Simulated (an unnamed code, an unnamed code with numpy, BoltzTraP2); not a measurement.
# Band extrema and thermoelectric coefficients of SrGaGeH, part 3 of 3

Aim: where do the bands of SrGaGeH have their extrema, how heavy are electrons and holes, and what Seebeck coefficient follows?

unnamed code; DFT LDA, scalar-relativistic, plane waves, PAW.

So far, gap on the ground-state mesh (eV): step 2 (a first look on a coarse mesh) 0.169; step 3 (relaxation, k-mesh 9×9×8, smearing width 0.01 eV) 0.348; step 4 (relaxation, k-mesh 12×12×8, smearing width 0.02 eV) 0.340; step 5 (tighter thresholds) 0.343; step 7 (effective masses) 0.343.

### 8. Transport from the interpolated bands

Boltzmann transport with one relaxation time: doping only moves the chemical potential, and τ drops out of the Seebeck and Hall coefficients.

This step: DFT LDA, scalar-relativistic, plane waves, PAW (unnamed code with numpy post-processing).

Numbers from this step:

- hole density-of-states mass at 300 K: 0.207 m_e, all valleys
- electron density-of-states mass at 300 K: 1.53 m_e, all valleys; rough where light
- gap used: 0.3426 eV

Rigid bands, constant relaxation time; rows that the mesh does not resolve are left out; y agrees with x. Transport, by row, the first 40 of 47 rows:

| T (K) | doping (cm^-3, + holes) | mu - E_VBM (eV) | S x (uV/K) | S z (uV/K) | sigma/tau x (1/(Ω m s)) | sigma/tau z (1/(Ω m s)) | kappa_e/tau x (W/(m K s)) | kappa_e/tau z (W/(m K s)) | S² sigma/tau x (W/(m K² s)) | S² sigma/tau z (W/(m K² s)) | R_H, B along z (cm³/C) | Lorenz number (1e-8 V²/K²) | conductivity mass (m_e) | minority/majority carriers | mean S with tau ~ 1/DOS (uV/K) |
| --- | --- | --- | --- | --- | --- | --- | --- | --- | --- | --- | --- | --- | --- | --- | --- |
| 300 | -1.00e21 | 0.6303 | -31.8 | -48.6 | 1.22e20 | 3.01e19 | 8.80e14 | 2.38e14 | 1.23e11 | 7.11e10 | -0.00393 | 2.43 | 0.309 | 6.10e-14 | -7.1 |
| 300 | -3.00e20 | 0.458 | -71.5 | -80.4 | 4.16e19 | 8.17e18 | 2.69e14 | 5.46e13 | 2.13e11 | 5.28e10 | -0.0122 | 2.16 | 0.277 | 1.60e-10 | -54.9 |
| 300 | -3.00e19 | 0.3369 | -241 | -247.8 | 4.38e18 | 7.80e17 | 2.20e13 | 4.21e12 | 2.55e11 | 4.79e10 | -0.121 | 1.68 | 0.266 | 1.70e-7 | -223.6 |
| 300 | -1.00e19 | 0.3043 | -334.3 | -340.5 | 1.46e18 | 2.60e17 | 7.11e12 | 1.36e12 | 1.64e11 | 3.01e10 | -0.364 | 1.63 | 0.265 | 1.80e-6 | -316.4 |
| 300 | -3.00e18 | 0.2718 | -437.5 | -443.4 | 4.40e17 | 7.78e16 | 2.11e12 | 4.11e11 | 8.42e10 | 1.53e10 | -1.21 | 1.61 | 0.265 | 2.10e-5 | -419 |
| 300 | -1.00e18 | 0.243 | -531.9 | -536.4 | 1.47e17 | 2.60e16 | 7.16e11 | 1.55e11 | 4.15e10 | 7.47e9 | -3.64 | 1.66 | 0.265 | 2.00e-4 | -508.1 |
| 300 | -1.00e17 | 0.1837 | -708.7 | -583.9 | 1.52e16 | 2.93e15 | 2.16e11 | 2.01e11 | 7.61e9 | 9.99e8 | -34.3 | 6.34 | 0.259 | 0.019 | -296.7 |
| 300 | 1.00e17 | 0.081 | 468.6 | 470.8 | 1.04e16 | 1.50e16 | 2.89e11 | 1.11e11 | 2.28e9 | 3.32e9 | 58.6 | 6.42 | 0.241 | 0.019 | 397.9 |
| 300 | 1.00e18 | 0.0194 | 321.8 | 284 | 9.72e16 | 1.41e17 | 8.23e11 | 7.25e11 | 1.01e10 | 1.14e10 | 6.44 | 2.36 | 0.252 | 1.80e-4 | 207.9 |
| 300 | 3.00e18 | -0.0141 | 243.1 | 199.3 | 2.80e17 | 3.92e17 | 2.38e12 | 2.08e12 | 1.65e10 | 1.55e10 | 2.14 | 2.4 | 0.267 | 1.60e-5 | 124.9 |
| 300 | 1.00e19 | -0.0589 | 180.3 | 123.1 | 8.62e17 | 1.05e18 | 7.39e12 | 6.13e12 | 2.80e10 | 1.59e10 | 0.629 | 2.52 | 0.305 | 8.60e-7 | 55.4 |
| 300 | 3.00e19 | -0.1116 | 139.5 | 77.7 | 2.50e18 | 2.14e18 | 1.88e13 | 1.40e13 | 4.87e10 | 1.29e10 | 0.203 | 2.41 | 0.355 | 3.70e-8 | 31.9 |
| 300 | 1.00e20 | -0.1944 | 82.8 | 48.7 | 8.63e18 | 4.23e18 | 5.97e13 | 3.09e13 | 5.91e10 | 1.00e10 | 0.0564 | 2.33 | 0.393 | 4.50e-10 | 34.2 |
| 300 | 3.00e20 | -0.3158 | 52.1 | 50 | 2.48e19 | 9.21e18 | 1.80e14 | 7.01e13 | 6.74e10 | 2.30e10 | 0.0254 | 2.44 | 0.43 | 1.40e-12 | 18.3 |
| 300 | 1.00e21 | -0.5199 | 27.2 | 33.5 | 7.27e19 | 2.90e19 | 5.15e14 | 2.12e14 | 5.39e10 | 3.25e10 | 0.0119 | 2.37 | 0.485 | 1.50e-16 | 6.8 |
| 600 | -1.00e21 | 0.6183 | -64.1 | -101.4 | 1.18e20 | 3.22e19 | 1.61e15 | 5.26e14 | 4.86e11 | 3.31e11 | -0.00402 | 2.32 | 0.314 | 7.20e-8 | -24.5 |
| 600 | -3.00e20 | 0.4436 | -128 | -149.6 | 4.02e19 | 8.45e18 | 4.67e14 | 1.21e14 | 6.58e11 | 1.89e11 | -0.0125 | 1.98 | 0.286 | 7.10e-6 | -99.2 |
| 600 | -1.00e20 | 0.351 | -212 | -229.9 | 1.38e19 | 2.74e18 | 1.45e14 | 3.59e13 | 6.22e11 | 1.45e11 | -0.0369 | 1.79 | 0.278 | 1.30e-4 | -185 |
| 600 | -3.00e19 | 0.2765 | -311.5 | -324.6 | 4.21e18 | 8.18e17 | 4.50e13 | 1.26e13 | 4.09e11 | 8.62e10 | -0.122 | 1.85 | 0.275 | 0.0018 | -275.6 |
| 600 | -1.00e19 | 0.217 | -394.6 | -376.6 | 1.44e18 | 2.88e17 | 2.38e13 | 1.09e13 | 2.25e11 | 4.08e10 | -0.351 | 3.08 | 0.271 | 0.017 | -285.1 |
| 600 | -3.00e18 | 0.1607 | -412 | -225.9 | 5.35e17 | 1.33e17 | 3.18e13 | 1.77e13 | 9.08e10 | 6.80e9 | -0.805 | 11.2 | - | 0.14 | -31.9 |
| 600 | -1.00e18 | 0.1291 | -310.3 | 4.7 | 3.48e17 | 1.22e17 | 4.42e13 | 1.88e13 | 3.35e10 | 2640000 | -0.789 | 21.9 | - | 0.48 | 145.1 |
| 600 | -1.00e17 | 0.1117 | -195.7 | 122.6 | 3.02e17 | 1.34e17 | 4.99e13 | 1.73e13 | 1.16e10 | 2.02e9 | -0.428 | 26.4 | - | 0.93 | 198.9 |
| 600 | 1.00e17 | 0.1078 | -164.6 | 144.8 | 2.97e17 | 1.39e17 | 5.07e13 | 1.67e13 | 8.04e9 | 2.92e9 | -0.308 | 26.9 | - | 0.93 | 206.7 |
| 600 | 1.00e18 | 0.0902 | -19.3 | 217.6 | 2.92e17 | 1.69e17 | 5.14e13 | 1.42e13 | 1.09e8 | 8.02e9 | 0.288 | 25.9 | - | 0.47 | 224.6 |
| 600 | 3.00e18 | 0.0575 | 194.7 | 263.3 | 3.68e17 | 2.72e17 | 4.23e13 | 1.05e13 | 1.40e10 | 1.89e10 | 0.949 | 15.7 | - | 0.14 | 214.2 |
| 600 | 1.00e19 | -0.0034 | 280.2 | 223.5 | 8.89e17 | 6.96e17 | 2.75e13 | 1.09e13 | 6.98e10 | 3.47e10 | 0.577 | 4.44 | 0.347 | 0.015 | 151.9 |
| 600 | 3.00e19 | -0.0734 | 226.5 | 160.5 | 2.55e18 | 1.69e18 | 4.04e13 | 2.32e13 | 1.31e11 | 4.35e10 | 0.207 | 2.56 | 0.374 | 0.0013 | 95.3 |
| 600 | 1.00e20 | -0.1719 | 152.4 | 112.2 | 8.42e18 | 4.02e18 | 1.16e14 | 6.21e13 | 1.96e11 | 5.06e10 | 0.0651 | 2.35 | 0.405 | 5.70e-5 | 61.6 |
| 600 | 3.00e20 | -0.3003 | 98.1 | 93.7 | 2.44e19 | 9.38e18 | 3.36e14 | 1.48e14 | 2.35e11 | 8.23e10 | 0.0277 | 2.35 | 0.436 | 1.60e-6 | 36.6 |
| 600 | 1.00e21 | -0.5093 | 56.4 | 67.2 | 7.06e19 | 2.89e19 | 9.96e14 | 4.38e14 | 2.24e11 | 1.31e11 | 0.0116 | 2.38 | 0.497 | 8.40e-9 | 13.5 |
| 900 | -1.00e21 | 0.5995 | -94.8 | -144.2 | 1.13e20 | 3.44e19 | 2.15e15 | 7.89e14 | 1.02e12 | 7.16e11 | -0.0041 | 2.17 | 0.324 | 1.30e-5 | -46.7 |
| 900 | -3.00e20 | 0.4153 | -170.4 | -210.4 | 3.82e19 | 9.05e18 | 6.48e14 | 2.17e14 | 1.11e12 | 4.00e11 | -0.0128 | 1.97 | 0.297 | 4.70e-4 | -129.5 |
| 900 | -1.00e20 | 0.3014 | -254.2 | -284.5 | 1.33e19 | 2.96e18 | 2.43e14 | 8.72e13 | 8.57e11 | 2.40e11 | -0.0373 | 2.16 | 0.288 | 0.0061 | -203.8 |
| 900 | -3.00e19 | 0.2028 | -318.7 | -298 | 4.45e18 | 1.04e18 | 1.85e14 | 8.57e13 | 4.52e11 | 9.23e10 | -0.103 | 5.09 | - | 0.067 | -175.2 |
| 900 | -1.00e19 | 0.1399 | -274.9 | -149 | 2.36e18 | 6.69e17 | 2.60e14 | 1.12e14 | 1.78e11 | 1.49e10 | -0.136 | 13 | - | 0.32 | -12.1 |
| 900 | -3.00e18 | 0.1089 | -190.2 | -25.1 | 1.91e18 | 6.43e17 | 3.05e14 | 1.14e14 | 6.92e10 | 4.04e8 | -0.0904 | 18 | - | 0.7 | 70.3 |
| 900 | -1.00e18 | 0.0995 | -155.1 | 12.5 | 1.84e18 | 6.52e17 | 3.16e14 | 1.12e14 | 4.42e10 | 1.02e8 | -0.0633 | 19.1 | - | 0.89 | 89.9 |
| 900 | -1.00e17 | 0.0952 | -138 | 28.9 | 1.81e18 | 6.59e17 | 3.20e14 | 1.11e14 | 3.45e10 | 5.49e8 | -0.0493 | 19.5 | - | 0.99 | 97.8 |
| 900 | 1.00e17 | 0.0942 | -134.2 | 32.4 | 1.80e18 | 6.61e17 | 3.20e14 | 1.11e14 | 3.24e10 | 6.95e8 | -0.046 | 19.6 | - | 0.99 | 99.4 |

Mean of the diagonal. Seebeck coefficient against p-type doping:

| p-type doping (cm^-3) | 300 K (μV/K) | 600 K (μV/K) | 900 K (μV/K) |
| --- | --- | --- | --- |
| 1.0e17 | 469 | -61.5 | -78.6 |
| 1.0e18 | 309 | 59.7 | -61.5 |
| 3.0e18 | 228 | 218 | -23.5 |
| 1.0e19 | 161 | 261 | 91.7 |
| 3.0e19 | 119 | 204 | 209 |
| 1.0e20 | 71.4 | 139 | 191 |
| 3.0e20 | 51.4 | 96.7 | 138 |
| 1.0e21 | 29.3 | 60 | 91.4 |

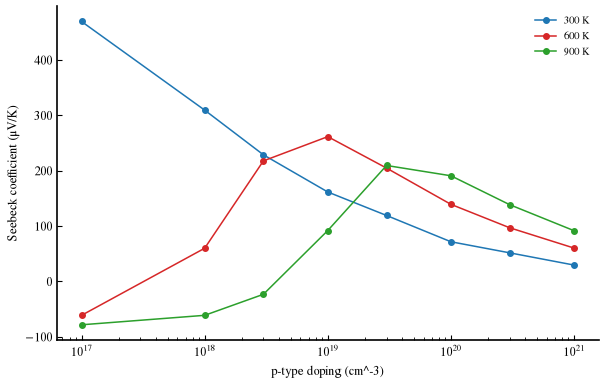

Seebeck coefficient, plotted against p-type doping.

The density of states has structure finer than the step of the table below, so its rows give means over 0.2 eV, whole bins alone (the curve runs from -1.5 to 1.84 eV). Peaks (eV: height): -1.02: 2.99, 1.82: 2.24.

The density of states by energy, zero at the valence-band maximum; means over each step:

| energy (eV) | density of states (states/eV/cell) |
| --- | --- |
| -1.4 | 2.53 |
| -1.2 | 2.56 |
| -1.0 | 2.39 |
| -0.8 | 0.939 |
| -0.6 | 0.435 |
| -0.4 | 0.229 |
| -0.2 | 0.0851 |
| 0.0 | 0.00605 |
| 0.2 | 0 |
| 0.4 | 0.154 |
| 0.6 | 0.345 |
| 0.8 | 0.696 |
| 1.0 | 0.943 |
| 1.2 | 1.19 |
| 1.4 | 1.70 |
| 1.6 | 1.73 |

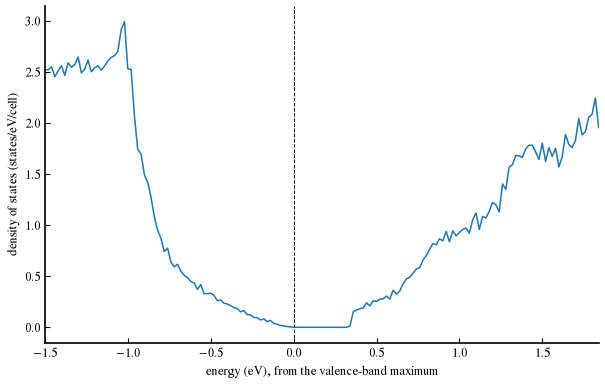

Density of states against energy.

The hot, lightly doped rows show conduction by both carriers. Its onset is set by the gap, which a semilocal level does not get right.

Settings: bands on 18×18×12 points, 2233 star functions (5 a point), sums on 90×90×70; no shift of the gap.

The thermal density-of-states mass of electrons, 1.5 mₑ, agrees with 1.5 mₑ from the curvature and the valley count.

### 9. BoltzTraP2

A public code on the same bands checks the own sums.

This step: DFT LDA, scalar-relativistic, plane waves, PAW; rigid bands, constant relaxation time (BoltzTraP2 26.3.1).

Command:

```
> btp2 -vv -n 2 interpolate -m 10 -e -0.1 -E 0.1 boltztrap.boltztrap
> btp2 -vv -n 2 integrate interpolation.bt2 200:900:200
```

Numbers of over 12 decimals in the logs are rounded to 6 here.

The program printed:

```text
[... loader messages cut ...]
INFO    │ successfully loaded a VASP calculation
INFO    │ Fermi energy: 0.350779
INFO    │ Number of independent second-order linear response tensors: 2
INFO    │ Nvalence (before BANDANA) = 38.0
INFO    │ BANDANA output
INFO    │ 16 0.174618 0.335018 True
INFO    │ 17 0.204006 0.335018 True
INFO    │ 18 0.273592 0.344489 True
INFO    │ 19 0.357081 0.453957 True
INFO    │ 20 0.398291 0.490970 True
INFO    │ 21 0.402797 0.513394 True
INFO    │ 22 0.441294 0.542722 True
INFO    │ 23 0.444141 0.563158 True
INFO    │ Nvalence (after BANDANA chops off low and high lying bands) = 6.0
INFO    │ there are 394 irreducible k points in the input
INFO    │ 3940 irreducible k points have been requested
INFO    │ 12 unique rotations
INFO    │ 47280 total k points in the sphere
INFO    │ 4157 irreducible k points have been generated
INFO    │ the interpolation took 0.769 s
INFO    │ about to save the results to <dir>
INFO    │ saving the results took 0.149 s
INFO    │ successfully loaded a BT2 calculation
INFO    │ Fermi energy: 0.350779
INFO    │ sucessfully loaded interpolation.bt2
INFO    │ rebuilding the bands took 0.588 s
INFO    │ computing the DOS took 0.328 s
INFO    │ smoothing the DOS took 0.000773 s
INFO    │ Temperatures: [200. 400. 600. 800.]
INFO    │ Fermi level from DFT: 0.350779
INFO    │ Refined Fermi level: 0.350535
INFO    │ Intrinsic chemical potential for each T: [0.35053549 0.35053549 0.3485286  0.34813664]
INFO    │ Chemical potentials: [0.1971972  0.19751369 0.19783017 ... 0.53932041 0.5396369  0.53995339]
INFO    │ computing the FD moments took 0.466 s
INFO    │ trace output file: interpolation.trace
INFO    │ conductivity/seebeck output file: interpolation.condtens
INFO    │ Hall coefficient output file: interpolation.halltens
INFO    │ JSON output file: interpolation.btj
```

Wall time 5.9 s (2 threads of Arm Neoverse V2, shared host); peak memory 0.61 GiB; 6.5 s of CPU time.

Resolved: 1.6 or more steps of the interpolation mesh to the thermal or Fermi wavevector, and some 400 points in the thermal shell; interpolated between the rows of .condtens and .halltens to the stated doping; y agrees with x. Transport, by row, the first 40 of 48 rows:

| T (K) | doping (cm^-3, + holes) | mu - E_VBM (eV) | S x (uV/K) | S z (uV/K) | sigma/tau x (1/(Ω m s)) | sigma/tau z (1/(Ω m s)) | kappa_e/tau x (W/(m K s)) | kappa_e/tau z (W/(m K s)) | R_H xyz, B along z (cm³/C) | resolved by the mesh |
| --- | --- | --- | --- | --- | --- | --- | --- | --- | --- | --- |
| 200 | -1.00e21 | 0.6329 | -23.8 | -29.3 | 1.22e20 | 3.05e19 | 5.97e14 | 1.46e14 | -0.00372 | no |
| 200 | -3.00e20 | 0.4609 | -57.6 | -54.5 | 4.42e19 | 8.18e18 | 1.75e14 | 3.78e13 | -0.0112 | no |
| 200 | -1.00e20 | 0.3894 | -93.2 | -116.7 | 1.48e19 | 2.62e18 | 5.88e13 | 1.02e13 | -0.0357 | no |
| 200 | -3.00e19 | 0.3516 | -206 | -207 | 4.61e18 | 7.61e17 | 1.22e13 | 2.90e12 | -0.114 | no |
| 200 | -1.00e19 | 0.3276 | -310.9 | -294.8 | 1.42e18 | 2.53e17 | 3.53e12 | 9.54e11 | -0.381 | no |
| 200 | -1.00e18 | 0.2856 | -514.8 | -489.7 | 1.35e17 | 2.54e16 | 3.30e11 | 9.45e10 | -4.11 | no |
| 200 | 1.00e18 | -0.0028 | 230.3 | 197.1 | 1.11e17 | 1.72e17 | 4.67e11 | 8.07e11 | 6.18 | no |
| 200 | 1.00e19 | -0.0709 | 115.4 | 91.9 | 8.52e17 | 1.32e18 | 4.94e12 | 3.59e12 | 0.635 | no |
| 200 | 3.00e19 | -0.1192 | 100.3 | 51.3 | 2.43e18 | 2.02e18 | 1.23e13 | 1.20e13 | 0.208 | no |
| 200 | 1.00e20 | -0.198 | 47.7 | 25 | 8.45e18 | 4.20e18 | 4.17e13 | 2.12e13 | 0.0553 | no |
| 200 | 3.00e20 | -0.3194 | 49.3 | 30.9 | 2.46e19 | 9.08e18 | 1.22e14 | 4.64e13 | 0.0212 | no |
| 200 | 1.00e21 | -0.5221 | 23.6 | 35.3 | 6.87e19 | 2.93e19 | 3.43e14 | 1.35e14 | 0.00923 | no |
| 400 | -1.00e21 | 0.6271 | -43.4 | -66.6 | 1.21e20 | 3.08e19 | 1.14e15 | 3.31e14 | -0.00388 | no |
| 400 | -3.00e20 | 0.4551 | -94 | -103.7 | 4.15e19 | 8.24e18 | 3.30e14 | 7.34e13 | -0.0121 | no |
| 400 | -1.00e20 | 0.3751 | -170 | -181 | 1.42e19 | 2.67e18 | 1.05e14 | 2.07e13 | -0.0367 | no |
| 400 | -3.00e19 | 0.3195 | -269.3 | -279.9 | 4.33e18 | 7.90e17 | 2.87e13 | 5.79e12 | -0.121 | no |
| 400 | -1.00e19 | 0.2777 | -364 | -372.3 | 1.44e18 | 2.63e17 | 9.26e12 | 1.99e12 | -0.365 | no |
| 400 | -1.00e18 | 0.197 | -549.3 | -493 | 1.47e17 | 2.83e16 | 1.85e12 | 1.21e12 | -3.51 | no |
| 400 | 1.00e18 | 0.049 | 362.2 | 326.3 | 9.44e16 | 1.13e17 | 2.45e12 | 1.06e12 | 5.86 | no |
| 400 | 1.00e19 | -0.0434 | 230 | 164.4 | 8.52e17 | 8.88e17 | 9.57e12 | 6.54e12 | 0.623 | no |
| 400 | 3.00e19 | -0.1013 | 172.7 | 104.8 | 2.50e18 | 1.96e18 | 2.46e13 | 1.69e13 | 0.201 | no |
| 400 | 1.00e20 | -0.1889 | 107.9 | 68.9 | 8.44e18 | 4.15e18 | 7.92e13 | 4.12e13 | 0.0569 | no |
| 400 | 3.00e20 | -0.312 | 72.5 | 65.1 | 2.49e19 | 9.25e18 | 2.31e14 | 9.56e13 | 0.0268 | yes |
| 400 | 1.00e21 | -0.5175 | 43.9 | 45.4 | 6.95e19 | 2.89e19 | 6.89e14 | 2.83e14 | 0.0105 | yes |
| 600 | -1.00e21 | 0.6184 | -64.4 | -101.4 | 1.18e20 | 3.22e19 | 1.60e15 | 5.25e14 | -0.00398 | yes |
| 600 | -3.00e20 | 0.4439 | -128.4 | -149.4 | 4.02e19 | 8.45e18 | 4.64e14 | 1.22e14 | -0.0124 | no |
| 600 | -1.00e20 | 0.3512 | -212.4 | -229.7 | 1.38e19 | 2.74e18 | 1.46e14 | 3.59e13 | -0.0369 | yes |
| 600 | -3.00e19 | 0.2767 | -311.7 | -324.5 | 4.20e18 | 8.19e17 | 4.51e13 | 1.25e13 | -0.122 | yes |
| 600 | -1.00e19 | 0.2172 | -394.9 | -376.7 | 1.44e18 | 2.88e17 | 2.38e13 | 1.08e13 | -0.351 | yes |
| 600 | -1.00e18 | 0.1297 | -312.8 | -2.3 | 3.49e17 | 1.21e17 | 4.36e13 | 1.87e13 | -0.793 | no |
| 600 | 1.00e18 | 0.0901 | -20.2 | 216.3 | 2.90e17 | 1.68e17 | 5.10e13 | 1.42e13 | 0.265 | no |
| 600 | 1.00e19 | -0.0033 | 279.8 | 224.7 | 8.80e17 | 6.86e17 | 2.74e13 | 1.08e13 | 0.574 | yes |
| 600 | 3.00e19 | -0.0734 | 226.9 | 161 | 2.52e18 | 1.68e18 | 4.03e13 | 2.30e13 | 0.206 | no |
| 600 | 1.00e20 | -0.172 | 153.2 | 112.6 | 8.35e18 | 4.00e18 | 1.16e14 | 6.19e13 | 0.064 | yes |
| 600 | 3.00e20 | -0.3005 | 98.9 | 94.1 | 2.44e19 | 9.36e18 | 3.29e14 | 1.47e14 | 0.0284 | yes |
| 600 | 1.00e21 | -0.5095 | 59.9 | 67.3 | 6.94e19 | 2.88e19 | 9.99e14 | 4.39e14 | 0.011 | yes |
| 800 | -1.00e21 | 0.6066 | -85 | -131.4 | 1.15e20 | 3.37e19 | 1.98e15 | 7.06e14 | -0.00405 | yes |
| 800 | -3.00e20 | 0.4264 | -157.7 | -191.7 | 3.89e19 | 8.82e18 | 5.86e14 | 1.84e14 | -0.0127 | no |
| 800 | -1.00e20 | 0.3196 | -243 | -269.9 | 1.34e19 | 2.87e18 | 1.99e14 | 6.34e13 | -0.0373 | yes |
| 800 | -3.00e19 | 0.2275 | -328.5 | -326.1 | 4.24e18 | 9.16e17 | 1.03e14 | 4.45e13 | -0.115 | yes |

Where its mesh resolves the carriers it lies within 3 µV/K of the own sums, in the mean over directions.

### 10. What came out

```json
{
 "gap": "0.343 eV, indirect",
 "valence-band maximum": "A",
 "conduction-band minimum": "M",
 "electron masses (mₑ)": "0.123, 0.33, 9.09",
 "electron valleys": "3",
 "hole masses (mₑ)": "0.124, 0.246, 0.249",
 "Seebeck coefficient at 300 K, n-type 1e19 cm⁻³ (x, y, z)": "-334, -334, -340 µV/K",
 "Seebeck coefficient at 300 K, p-type 1e19 cm⁻³ (x, y, z)": "180, 180, 123 µV/K"
}
```

**Reading.** SrGaGeH has an indirect gap of 0.34 eV at this level, from A to M, with conductivity masses of 0.27 mₑ (from the curvature) for electrons and 0.19 mₑ for holes. The conduction valley is strongly anisotropic: its heaviest mass is 74 times its lightest. A second conduction valley lies only 0.123 eV higher and fills at high doping or temperature. At low doping and high temperature, carriers excited across this gap cut the Seebeck coefficient and raise the Lorenz number. BoltzTraP2 and the finer own interpolation differ by 0 µV/K in the median over 8 shared points, 2 at most. The order of the valleys is fragile: by their volume potentials in LDA the A valley drops below the M valley at a volume change of about +2.1 %, while the starting entry lies at +9.9 %, beyond that point. Semilocal functionals usually give gaps that are too small, and light masses that are too light along with them. Spin–orbit coupling is left out, which can shift and split bands of the heavier elements.

[Launcher and loader lines and one remark on files are left out of these logs.]

[Logs are printed without paths, hosts, clocks, repeated set-up lines and the standing remarks that a program may print on its own settings, such as how far it seeks lower states.]

[Hosts, paths, dates, database ids (printed as entryN), source tags and the programs' standing remarks are cut or masked in the printed files.]
